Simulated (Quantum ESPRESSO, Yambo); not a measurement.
A series of runs on LiBr (Fm-3m).

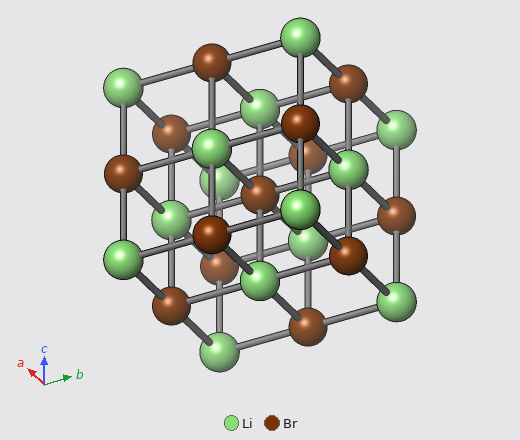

The structure (lithium green, bromine brown). Some periodic images of atoms are drawn too.

```xyz
2
Lattice="0.0000 2.7507 2.7507 2.7506 0.0000 2.7506 2.7506 2.7507 0.0000" Properties=species:S:1:pos:R:3 pbc="T T T"
Li    0.0000    0.0000    0.0000
Br    2.7506    2.7507    2.7506
```

The cell and positions come from the Crystallography Open Database and are kept as given unless a step says otherwise.

Binding of the lowest exciton below the direct gap on several meshes. The term is the screened Coulomb energy of one cell of the mesh. Program: Yambo 5.3.0.

| run | mesh cell's Coulomb term (eV) | binding (eV) |
| --- | --- | --- |
| 12×12×12 | 0.3149 | 0.453 |
| 10×10×10 | 0.3778 | 0.468 |
| 6×6×6 | 0.6263 | 0.625 |
| 4×4×4 | 0.8946 | 0.853 |

Q: Fit the values against the mesh cell's Coulomb term by a straight line and predict the withheld run, 8×8×8 (mesh cell's Coulomb term = 0.472). How good is the prediction?

Least squares: the means are x = 0.5534 and y = 0.600 eV; Σ(x − x̄)(y − ȳ) = 0.1465 and Σ(x − x̄)² = 0.2095, so the slope is 0.6993.

binding: 0.213 +0.6993 x eV, with an r.m.s. residual of 0.019 eV. It predicts 0.543 eV; the run gave 0.514 eV, a miss of −0.029 eV, 7 % of the range of the series. The prediction is good.

With all rows in place the slope between neighbours lies between +0.2372 and +0.8527, so the series is no line and its intercept is not to be trusted; the two rows nearest to it give 0.378 eV.

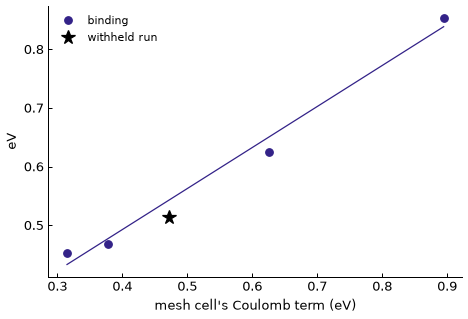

The fit and the withheld run.

The binding follows the mesh's own term while the mesh is too coarse to resolve the exciton, and levels off only beyond that, so no converged binding can be read from this line.

Limits: not at the basis limit; no spin-orbit coupling; coarse k mesh.

Wall times in the study that this comes from, which may hold more runs than are used here (PBE, LiBr, 2 atoms, cutoff 76 Ry), all on 8 MPI ranks of AMD EPYC 9B14 (Zen 4), shared host:

| program | run | k-mesh | bands | wall time |
| --- | --- | --- | --- | --- |
| Quantum ESPRESSO's pw.x | SCF | 6×6×6 | – | 2.5 s |
| Quantum ESPRESSO's pw.x | states at fixed density | 6×6×6 | 19 | 1.4 s |
| Quantum ESPRESSO's pw.x | states at fixed density | 8×8×8 | 19 | 2 s |
| Quantum ESPRESSO's pw.x | states at fixed density | 10×10×10 | 19 | 2.6 s |
| Quantum ESPRESSO's pw.x | states at fixed density | 12×12×12 | 19 | 3.2 s |

Each time is that of one step. Some steps read the files of earlier runs, which need not all be listed here.

[Paths, hosts, dates, memory and timing lines, banners, echoed tables and standing remarks are left out of the program output.]

[Logs are printed without paths, hosts, clocks, repeated set-up lines and the standing remarks that a program may print on its own settings, such as how far it seeks lower states.]

[Runs of the session that timed out or met a known fault of the program may be left out.]

[Hosts, paths, dates, database ids (printed as entryN), source tags and the programs' standing remarks are cut or masked in the printed files.]

[This study's Quantum ESPRESSO runs used version 7.5.]
